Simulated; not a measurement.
# Monolayer Bi2TeSe2: surface electronic structure, part 2 of 3

How far below the vacuum do the levels of monolayer Bi2TeSe2 lie, and where along the normal do they sit?

DFT, PBEsol, plane-wave PAW, default files, scalar-relativistic (the session's first sound run).

So far, ionisation potential, upper face (eV): step 2 (relaxation) 5.88.

**3. Bands by layer**

The main run: bands along the zone's path, the projected DOS and the planar potential.

input.yaml reads:

```yaml
crystal:
  lattice:
    - [4.1316475663, 0.0, 0.0]
    - [-2.0658237831, 3.5781117519, 0.0]
    - [0.0, 0.0, 22.0938882666]
  atoms:
    - { symbol: Se, position: [0.3333333333, 0.6666666667, 0.6648183468] }
    - { symbol: Bi, position: [0.0, 0.0, 0.5951195133] }
    - { symbol: Te, position: [0.6666666667, 0.3333333333, 0.5] }
    - { symbol: Bi, position: [0.3333333333, 0.6666666667, 0.4048804867] }
    - { symbol: Se, position: [0.0, 0.0, 0.3351816532] }
kpoints:
  mp_grid: { grid: [6, 6, 1] }
scf:
  occupations: { method: fermi_dirac, width: 0.02 }
  n_extra_bands: 10
hamiltonian:
  xc: pbesol
  pseudopotentials: { kind: paw }
output:
  forces: true
  write_potential: true
  volumetric_format: []
  efg: { contact_densities: true }
  dos:
    projected: true
    de: 0.05
    e_range: [-30, 12]
    method: { smearing: { sigma: 0.12, scheme: gaussian } }
  eigenstates:
    kpoints:
      - [0.33333333, 0.33333333, 0.0]
      - [0.31666667, 0.31666667, 0.0]
      - [0.3, 0.3, 0.0]
      - [0.28333333, 0.28333333, 0.0]
      - [0.26666667, 0.26666667, 0.0]
      - [0.25, 0.25, 0.0]
      # [... 40 more points ...]
      - [0.36666667, 0.26666667, 0.0]
      - [0.35, 0.3, 0.0]
    e_range: [-8.0, 6.0]
    unfold:
      supercell_matrix: [[1, 0, 0], [0, 1, 0], [0, 0, 1]]
      layers:
        axis: 3
        edges: [0.154136, 0.434332, 0.434432, 0.565567, 0.565667, 0.845863]
```

The run is started by

```console
dft run input.yaml --threads 4 --pin off --max-ram 12288MiB --backend cpu --events-out ev --progress --plain --runs-dir out
```

Numbers of over 12 decimals in the logs are rounded to 6 here.

The log of the run:

```text
[...]
Te, Bi: output.efg is read without spin–orbit coupling, which moves field gradients at and beside such atoms by some per cent and up to a factor of two; PAW files take it under magnetization.noncollinear and magnetization.spin_orbit
[...]
Crystal: 5 atoms, lattice volume = 326.625 Å³
Basis set: ecut = 420 eV, 6325 PW (Γ), exchange–correlation on 60×60×300 points (8 copies of the dense FFT grid, shifted against one another)
Bands: 49, of which v1, the nominal top of the filled ones, is band 39 counted from 1 (38 counted from 0)
Symmetry: 12 space group operations
[...]
k-points: 7 of 36
[...]
SCF iter   1: F=—  HF=-42235.277235 eV  |F-HF|=—  |Δ(HF+E_count)|=         —  Δρ=1.94e-3  dr2=3.09e-2  ethr=1.77e-3  ⟨swp⟩=11.3  Hψ=1684  notcnv=0
[...]
SCF iter   7: F=-42235.270968 eV  HF=-42235.270968 eV  |F-HF|=3.40e-8  |Δ(HF+E_count)|=   6.96e-7  Δρ=3.09e-6  dr2=6.36e-8  ethr=1.28e-10  ⟨swp⟩=19.7  Hψ=3190  notcnv=0
SCF 1 converged in 7 iterations: F = -42235.270968 eV  dr2 = 6.36e-8
[...]
NSCF: frozen V_eff on 48 k-points
[...]
SCF converged after 7 iterations
Free energy (F): -42235.270968 eV
[...]
Internal energy: -42235.270968 eV  (E = F + TS)
E sigma→0 (E₀):  -42235.270968 eV
Fermi energy:    1.360846 eV
[...]
--- Forces (eV/Å), atoms counted from 1 ---
  atom   1  Se     0.00000000     0.00000000     0.07577568
  atom   2  Bi    -0.00000000    -0.00000000     0.08037475
  atom   3  Te     0.00000000     0.00000000     0.00000000
  atom   4  Bi     0.00000000     0.00000000    -0.08037475
  atom   5  Se    -0.00000000    -0.00000000    -0.07577568
  max |Σ_I F_I| component: 4.63e-17 eV/Å
--- PAW observables at the nuclei: V_zz in 10²¹ V/m², potentials from the cell's mean, atoms counted from 1 ---
  atom   1  Se V_zz =    -3.792308   η = 0.0000   by run symmetry: allowed
            electrostatic potential = -4703.257936 V   contact ρ = 262407.825795 e/Å³
  atom   2  Bi V_zz =    +1.779989   η = 0.0000   by run symmetry: allowed
            electrostatic potential = -17819.480126 V   contact ρ = 17884190.847403 e/Å³
  atom   3  Te V_zz =   +18.056714   η = 0.0000   by run symmetry: allowed
            electrostatic potential = -8639.589259 V   contact ρ = 1466655.256051 e/Å³
  atom   4  Bi V_zz =    +1.779989   η = 0.0000   by run symmetry: allowed
            electrostatic potential = -17819.480126 V   contact ρ = 17884190.847403 e/Å³
  atom   5  Se V_zz =    -3.792308   η = 0.0000   by run symmetry: allowed
            electrostatic potential = -4703.257936 V   contact ρ = 262407.825795 e/Å³
--- Band table (eV; the first three rows and the last of 7) ---
  k-point 0: bands = [... 35 lower, -0.0076, 0.2676, 0.6042, 0.6042, 1.9604, 2.7576, 2.7576, 3.5497, ... 6 higher]
  k-point 1: bands = [... 35 lower, -0.5909, 0.4183, 0.5332, 0.7253, 2.3135, 3.0339, 3.0983, 3.7688, ... 6 higher]
  k-point 2: bands = [... 35 lower, -0.8474, -0.3667, 0.2904, 0.3622, 2.3823, 3.3520, 3.3660, 4.3357, ... 6 higher]
  k-point 6: bands = [... 35 lower, -1.7840, -0.5456, 0.2671, 0.2671, 2.9821, 3.5059, 3.5059, 5.2719, ... 6 higher]
```

Wall time 12 s (4 threads of Intel Xeon Platinum 8259CL at 2.50GHz (Skylake/Cascade Lake), shared host); peak memory 1 GiB.

Reading the cycles: dr2 is the Hartree energy of the density residual (eV), the measure of convergence; HF is the Harris–Foulkes estimate of the energy, which meets the free energy F at convergence.

Numbers from this step:

```yaml
free_energy: -42235.2710 eV
zero_of_energy: valence-band maximum
share_of_occupied_states_in_no_projected_shell: 0.0042 of the occupied states in the window
ionisation_potential_upper_face: 5.851 eV
upper_vacuum_level_less_the_lowest_empty_level_kohn_sham_affinity: 4.648 eV
ionisation_potential_lower_face: 5.851 eV
gap_on_the_path: 1.203 eV
```

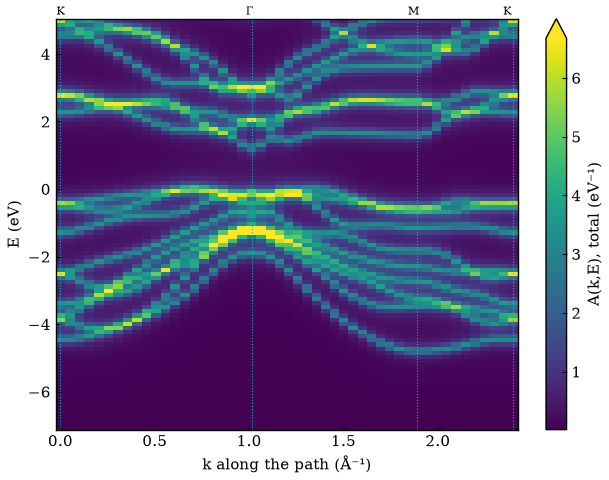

A(k,E), total over k along the path and E. Zero: valence-band maximum.

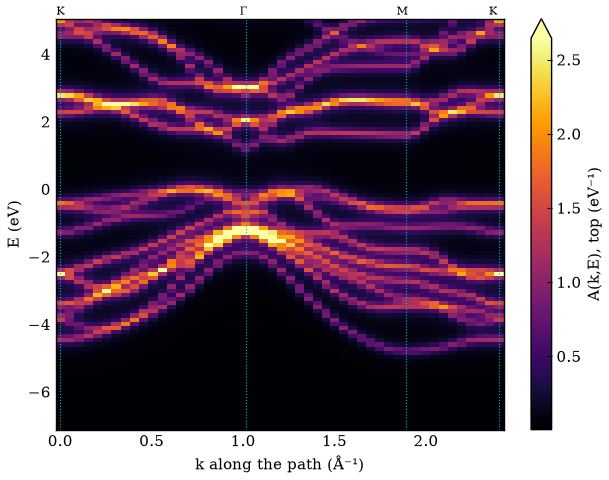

A(k,E), top over k along the path and E. Zero: valence-band maximum.

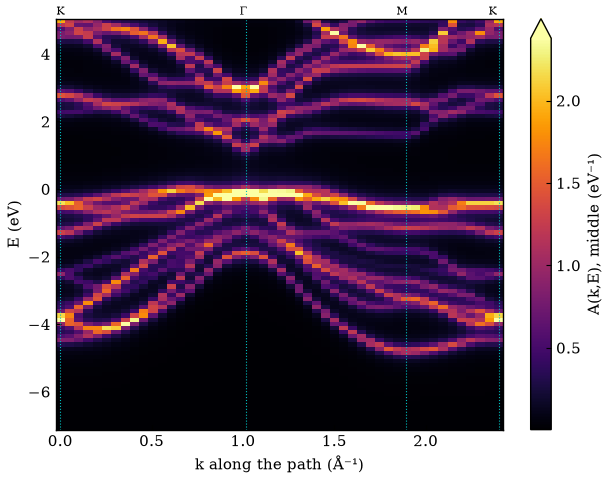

A(k,E), middle over k along the path and E. Zero: valence-band maximum.

Peaks of A(k,E) at the labelled points: for each region the eleven nearest the zero at most, each over 6 % of that point's highest, and the highest may be left out; weight and spread sum the levels within three half widths or 0.3 eV, so near peaks share levels. Peaks of the spectral function, the first 40 of 87 rows:

| point | weight on | E (eV) | A (1/eV) | weight near the peak | rms spread of levels (eV) |
| --- | --- | --- | --- | --- | --- |
| K | total | -4.46 | 3.366 | 1 | 0 |
| K | total | -3.82 | 6.667 | 2 | 0 |
| K | total | -3.4 | 3.649 | 1 | 0 |
| K | total | -2.5 | 6.476 | 2 | 0 |
| K | total | -1.26 | 3.336 | 1 | 0 |
| K | total | -0.46 | 6.43 | 2 | 0 |
| K | total | 2.26 | 3.438 | 1 | 0 |
| K | total | 2.78 | 6.501 | 2 | 0 |
| K | total | 4.56 | 3.567 | 1 | 0 |
| K | total | 4.96 | 6.569 | 2 | 0 |
| K | top | -4.46 | 1.232 | 0.371 | 0 |
| K | top | -3.82 | 1.606 | 0.463 | 0 |
| K | top | -3.4 | 1.636 | 0.474 | 0 |
| K | top | -2.5 | 2.775 | 0.86 | 0 |
| K | top | -1.26 | 1.007 | 0.299 | 0 |
| K | top | -0.46 | 2.012 | 0.625 | 0 |
| K | top | 2.26 | 1.478 | 0.434 | 0 |
| K | top | 2.78 | 2.526 | 0.776 | 0 |
| K | top | 4.56 | 1.265 | 0.356 | 0 |
| K | top | 4.96 | 2.236 | 0.68 | 0 |
| K | middle | -4.44 | 0.901 | 0.257 | 0 |
| K | middle | -3.82 | 3.453 | 1.073 | 0 |
| K | middle | -2.5 | 0.924 | 0.279 | 0 |
| K | middle | -1.26 | 1.321 | 0.401 | 0 |
| K | middle | -0.46 | 2.404 | 0.749 | 0 |
| K | middle | 2.26 | 0.48 | 0.132 | 0 |
| K | middle | 2.78 | 1.444 | 0.447 | 0 |
| K | middle | 4.56 | 1.035 | 0.287 | 0 |
| K | middle | 4.96 | 2.093 | 0.64 | 0 |
| Γ | total | -1.9 | 3.51 | 1 | 0 |
| Γ | total | -1.2 | 12.12 | 4 | 0.028 |
| Γ | total | -0.72 | 4.304 | 2 | 0.138 |
| Γ | total | -0.46 | 4.33 | 2 | 0.138 |
| Γ | total | -0.12 | 6.868 | 2 | 0 |
| Γ | total | 1.24 | 3.399 | 1 | 0 |
| Γ | total | 2.04 | 6.57 | 2 | 0 |
| Γ | total | 2.86 | 4.689 | 3 | 0.095 |
| Γ | total | 3.02 | 7.107 | 3 | 0.095 |
| Γ | top | -1.9 | 0.998 | 0.269 | 0 |
| Γ | top | -1.2 | 5.593 | 1.857 | 0.028 |

The DOS has structure finer than the step of the table below, so its rows give means over 2 eV, whole bins alone (the curve runs from -24.4 to 6.06 eV). Peaks (eV: height): total -22.5: 85.3; Se 4p -2.5: 4.05, -2.0: 3.43, -1.1: 3.14, -0.2: 4.02; Bi 6p -2.5: 2.69, 2.4: 3.96, 2.7: 3.94, 4.5: 2.77; Te 5p -3.7: 1.33, -1.1: 1.81, -0.2: 2.94, 4.5: 1.37; Bi 6s -12.1: 1.02, -10.7: 1.17, -10.2: 2.24, -9.4: 2.10.

Table of DOS by E, zero at the valence-band maximum; means over each step; 7 of 8 lines; values in states/eV/cell:

| E (eV) | total | Se 4p | Bi 6p | Te 5p | Bi 6s | Se 4s | Te 5s |
| --- | --- | --- | --- | --- | --- | --- | --- |
| -22 | 10.00 | 0.00670 | 7.4e-4 | 0.00326 | 5.6e-5 | 0.00442 | 0.00123 |
| -20 | 0 | 0 | 0 | 0 | 0 | 0 | 0 |
| -18 | 0 | 0 | 0 | 0 | 0 | 0 | 0 |
| -16 | 0 | 0 | 0 | 0 | 0 | 0 | 0 |
| -14 | 0.414 | 0.0110 | 0.0243 | 0.00785 | 0.146 | 0.203 | 0.0212 |
| -12 | 1.87 | 0.0324 | 0.194 | 0.0179 | 0.324 | 1.15 | 0.153 |
| -10 | 2.20 | 0.0930 | 0.110 | 0.0701 | 1.03 | 0.370 | 0.518 |
| -8 | 0.512 | 0.0264 | 0.0190 | 0.00409 | 0.231 | 0.0683 | 0.161 |
| -6 | 0.00231 | 4.6e-4 | 0.00102 | 7.5e-4 | 0 | 6.2e-5 | 0 |
| -4 | 2.37 | 0.757 | 0.968 | 0.548 | 0.0175 | 0.0327 | 0.0253 |
| -2 | 4.11 | 2.19 | 1.10 | 0.634 | 0.0461 | 0.0605 | 0.0376 |
| 0 | 2.52 | 1.30 | 0.0727 | 0.937 | 0.166 | 0.00387 | 0.00147 |
| 2 | 3.10 | 1.00 | 1.75 | 0.0353 | 0.0254 | 0.0593 | 0.0690 |
| 4 | 2.91 | 0.392 | 1.33 | 0.591 | 0.00426 | 0.0360 | 0.00568 |

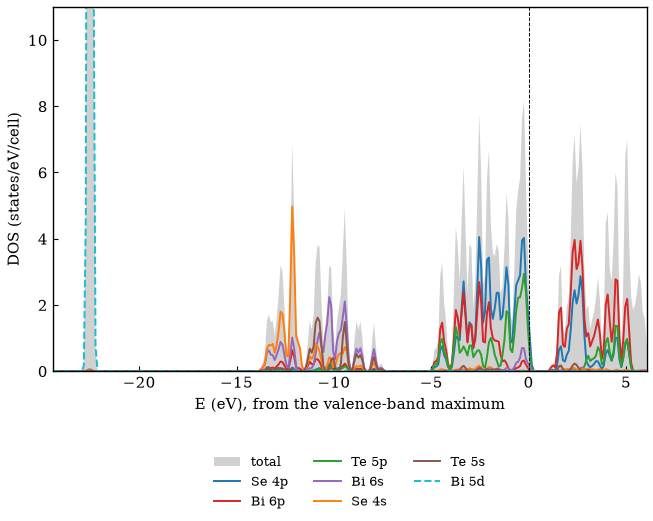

DOS, plotted against E. The peaks of deep states run off the scale.

Sums over each group's atoms; a table of it gives point samples, which can step over narrow peaks. The DOS of the group by E, zero at the valence-band maximum; 7 of 12 lines; values in states/eV:

| E (eV) | layer 3: Te 5p | layer 1: Se 4p | other layers: Se 4p | layer 2: Bi 6p | other layers: Bi 6p | layer 2: Bi 6s | other layers: Bi 6s |
| --- | --- | --- | --- | --- | --- | --- | --- |
| -22.5 | 0.0163 | 0.0168 | 0.0168 | 0.00185 | 0.00185 | 1.4e-4 | 1.4e-4 |
| -20.0 | 0 | 0 | 0 | 0 | 0 | 0 | 0 |
| -17.5 | 0 | 0 | 0 | 0 | 0 | 0 | 0 |
| -15.0 | 0 | 0 | 0 | 0 | 0 | 0 | 0 |
| -12.5 | 0.0215 | 0.0214 | 0.0214 | 0.0755 | 0.0755 | 0.209 | 0.209 |
| -10.0 | 0.0373 | 0.0257 | 0.0257 | 0.0266 | 0.0266 | 0.285 | 0.285 |
| -7.5 | 4.3e-6 | 0.00424 | 0.00424 | 6.6e-4 | 6.6e-4 | 0.0297 | 0.0297 |
| -5.0 | 0.0302 | 0.00923 | 0.00923 | 0.0204 | 0.0204 | 1.2e-6 | 1.2e-6 |
| -2.5 | 0.494 | 1.42 | 1.42 | 0.955 | 0.955 | 0.0220 | 0.0220 |
| 0.0 | 0.997 | 0.738 | 0.738 | 0.0396 | 0.0396 | 0.104 | 0.104 |
| 2.5 | 0.0249 | 1.20 | 1.20 | 1.78 | 1.78 | 0.0219 | 0.0219 |
| 5.0 | 0.887 | 0.416 | 0.416 | 0.996 | 0.996 | 3.3e-4 | 3.3e-4 |

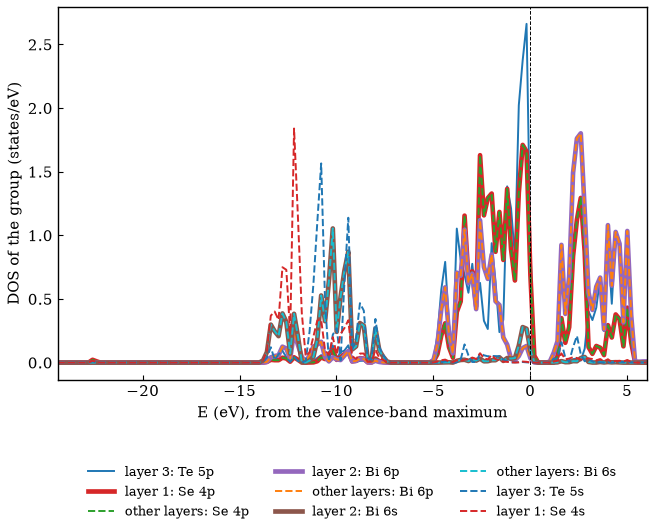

DOS of the group against E.

Simulated valence spectra by photon energy, shown to 13 eV, since a deeper line would dwarf them at some energies; the 100 % can be that line's tail at the edge; this run's widths, added to any smearing of the DOS itself: Gaussian 0.6 eV, Lorentzian 0.2 eV. The intensity by binding energy, zero at the valence-band maximum; values in % of the maximum within 13 eV:

| binding energy (eV) | 21.2 eV | 100 eV | 1486.7 eV | 5414.7 eV |
| --- | --- | --- | --- | --- |
| 0 | 64.5 | 23.4 | 64.8 | 46.4 |
| 2 | 94.3 | 39.0 | 83.1 | 64.6 |
| 4 | 39.3 | 15.7 | 35.3 | 33.9 |
| 6 | 1.32 | 1.53 | 1.93 | 1.94 |
| 8 | 2.49 | 12.0 | 14.9 | 19.9 |
| 10 | 5.01 | 35.9 | 49.5 | 68.3 |
| 12 | - | 91.7 | 78.1 | 90.8 |

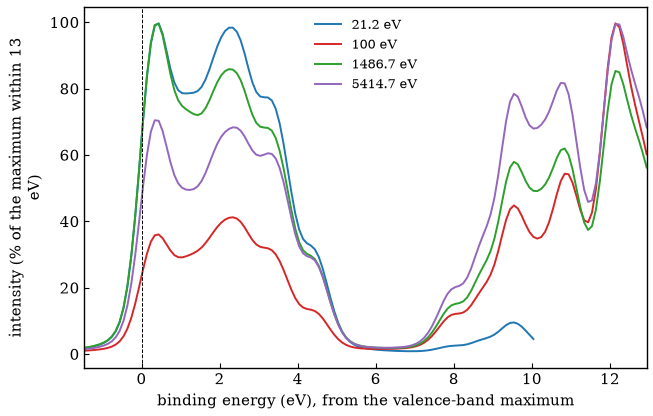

Intensity, plotted against binding energy.

Maxima picked by a test of local sharpness, so broad peaks and shoulders can be missing; peaks within 0.45 eV of a curve's cut are left out. Valence peaks, by row:

| photon energy (eV) | binding energy (eV) | height (% of the maximum within 13 eV) | main shell | its share (%) |
| --- | --- | --- | --- | --- |
| 21.2 | 9.514 | 9.544 | Bi 6s | 42 |
| 21.2 | 2.314 | 98.47 | Se 4p | 63.85 |
| 21.2 | 0.4144 | 100 | Se 4p | 65.15 |
| 100 | 22.51 | 5652 | Bi 5d | 99.98 |
| 100 | 12.16 | 100 | Se 4s | 90.68 |
| 100 | 10.86 | 54.59 | Se 4s | 45.46 |
| 100 | 9.564 | 44.78 | Se 4s | 47.76 |
| 100 | 2.314 | 41.22 | Se 4p | 54.15 |
| 100 | 0.4144 | 36.16 | Se 4p | 63.97 |
| 1487 | 22.51 | 2625 | Bi 5d | 99.96 |
| 1487 | 12.16 | 85.7 | Se 4s | 82.29 |
| 1487 | 10.81 | 62.09 | Te 5s | 39.31 |
| 1487 | 9.564 | 58.01 | Bi 6s | 36.36 |
| 1487 | 2.264 | 85.89 | Se 4p | 61.3 |
| 1487 | 0.4144 | 100 | Se 4p | 54.35 |
| 5415 | 22.51 | 2253 | Bi 5d | 99.96 |
| 5415 | 12.16 | 100 | Se 4s | 77.49 |
| 5415 | 10.76 | 82 | Te 5s | 38.09 |
| 5415 | 9.564 | 78.58 | Bi 6s | 46.15 |
| 5415 | 3.264 | 60.55 | Bi 6p | 45.78 |
| 5415 | 2.364 | 68.36 | Bi 6p | 41.86 |
| 5415 | 0.3644 | 70.83 | Te 5p | 44.07 |

From the valence-band maximum. Planar mean, electrostatic potential against z:

| z (Å) | planar mean, electrostatic potential (eV) |
| --- | --- |
| 0 | 5.85 |
| 1 | 5.85 |
| 2 | 5.85 |
| 3 | 5.85 |
| 4 | 5.85 |
| 5 | 5.82 |
| 6 | 5.30 |
| 7 | -0.225 |
| 8 | -3.53 |
| 9 | -12.0 |
| 10 | -0.488 |
| 11 | 1.91 |
| 12 | -0.659 |
| 13 | -11.5 |
| 14 | -3.99 |
| 15 | -0.558 |
| 16 | 5.11 |
| 17 | 5.81 |
| 18 | 5.85 |
| 19 | 5.85 |
| 20 | 5.85 |
| 21 | 5.85 |

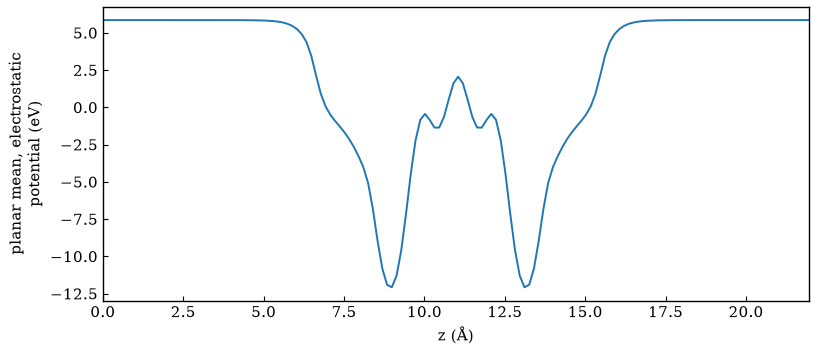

Planar mean, electrostatic potential against z.

The intensity has structure finer than the step of the table below, so its rows give means over 2.5 eV, whole bins alone (the curve runs from -24.4 to 1.46 eV). Peaks (eV: height): Se K-beta valence -1.74: 100.0; Se K-beta valence, E along x -1.84: 95.3; Se K-beta valence, E along y -1.84: 95.3; Se K-beta valence, E along z -1.34: 111; Se L3-N1 -12.24: 99.7.

Shapes are the site's partial DOS without matrix elements, which overweights lines from ligand s bands. The intensity by emission energy less the core level's binding energy, zero at the valence-band maximum; means over each step; values in % of the unpolarised maximum:

| emission energy less the core level's binding energy (eV) | Se K-beta valence | Se K-beta valence, E along x | Se K-beta valence, E along y | Se K-beta valence, E along z | Se L3-N1 |
| --- | --- | --- | --- | --- | --- |
| -22.5 | 0.776 | 0.778 | 0.778 | 0.772 | 0.698 |
| -20.0 | 0.828 | 0.824 | 0.824 | 0.834 | 0.833 |
| -17.5 | 1.13 | 1.12 | 1.12 | 1.14 | 1.82 |
| -15.0 | 1.95 | 1.89 | 1.89 | 2.08 | 9.16 |
| -12.5 | 4.08 | 4.12 | 4.12 | 4.02 | 70.1 |
| -10.0 | 6.87 | 7.53 | 7.53 | 5.55 | 31.2 |
| -7.5 | 9.44 | 9.62 | 9.62 | 9.09 | 7.21 |
| -5.0 | 30.7 | 32.2 | 32.2 | 27.7 | 2.71 |
| -2.5 | 87.7 | 85.9 | 85.9 | 91.3 | 4.71 |
| 0.0 | 67.7 | 63.8 | 63.8 | 75.6 | 1.20 |

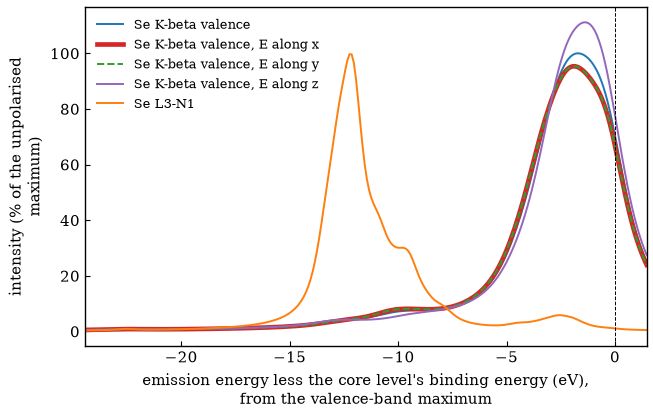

Intensity against emission energy less the core level's binding energy.

Window up to 6.1 eV. Shell moments, by row:

| element | shell | occupied states an atom | centre of occupied part (eV) | rms width of occupied part (eV) | centre up to the window's top (eV) | rms width up to the window's top (eV) |
| --- | --- | --- | --- | --- | --- | --- |
| Se | 4s | 1.892 | -11.3 | 2.42 | -10.6 | 3.878 |
| Se | 4p | 4.417 | -2.131 | 2.174 | -0.8342 | 2.97 |
| Bi | 6s | 1.963 | -9.395 | 3.423 | -9.214 | 3.701 |
| Bi | 6p | 2.485 | -4.051 | 3.154 | 0.07463 | 4.226 |
| Bi | 5d | 9.998 | -22.49 | 0.6943 | -22.49 | 0.7476 |
| Te | 5s | 1.838 | -9.661 | 2.317 | -8.754 | 3.87 |
| Te | 5p | 4.445 | -2.158 | 2.475 | -0.6181 | 3.48 |

Shapes are the site's partial DOS without matrix elements, which overweights lines from ligand s bands. Emission peaks, by row:

| line | energy (eV) | height (%) |
| --- | --- | --- |
| Se K-beta valence | -1.714 | 100 |
| Se K-beta valence, E along x | -1.914 | 95.34 |
| Se K-beta valence, E along y | -1.914 | 95.34 |
| Se K-beta valence, E along z | -1.364 | 111.2 |
| Se L3-N1 | -12.21 | 100 |
| Se L3-N1 | -2.564 | 5.847 |

Table of broadened DOS, unweighted empty DOS by E, zero at the valence-band maximum; read off at these points:

| E (eV) | broadened DOS, unweighted empty DOS (states/eV/cell) |
| --- | --- |
| 0.0 | 0 |
| 0.5 | 0.00257 |
| 1.0 | 0.155 |
| 1.5 | 1.36 |
| 2.0 | 3.09 |
| 2.5 | 5.57 |
| 3.0 | 3.05 |
| 3.5 | 2.07 |
| 4.0 | 3.15 |
| 4.5 | 3.83 |
| 5.0 | 3.88 |

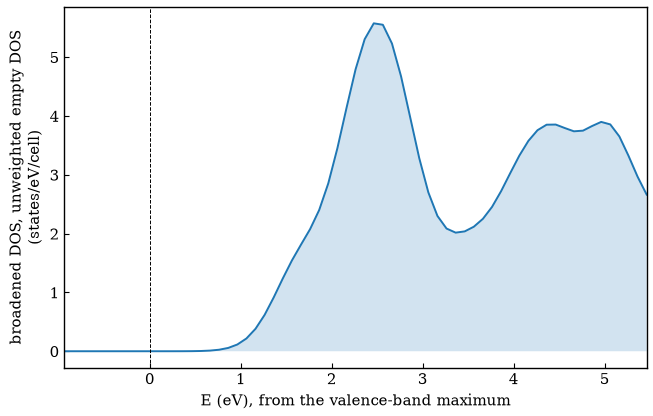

Broadened DOS, unweighted empty DOS, plotted against E.

The spectra weight each projected shell by its atomic cross section (Dirac–Hartree–Slater) and angular factor, for linear light with the analyser at 0° from the polarisation. Broadening, on top of any smearing of the DOS itself: a Gaussian of 0.6 eV and a Lorentzian of 0.2 eV plus 0 times the binding energy (full widths), Fermi edge at 20 K. Each atom is damped by exp[−depth/(λ cos θ)], θ = 0° from the normal, λ from the universal curve. Curves are cut 10 eV under the photon energy, above any shell that the free atom's threshold puts out of reach, or at the lower edge of the window: 10.1 eV at 21.2 eV, 24.5 eV at 100 eV, 24.5 eV at 1486.7 eV and 24.5 eV at 5414.7 eV. Dipole terms alone, which is rough above 3 keV; no background, satellites or final-state effects.

(Part 2 of 3 ends here.)

[Logs are printed without paths, hosts, clocks, repeated set-up lines and the standing remarks that a program may print on its own settings, such as how far it seeks lower states.]

[Hosts, paths, dates, database ids (printed as entryN), source tags and the programs' standing remarks are cut or masked in the printed files.]

[Maps of the electrostatic potential energy from the program leave out the sawtooth potential of an applied field or a dipole correction, so their vacuum need not be flat; work functions include it.]
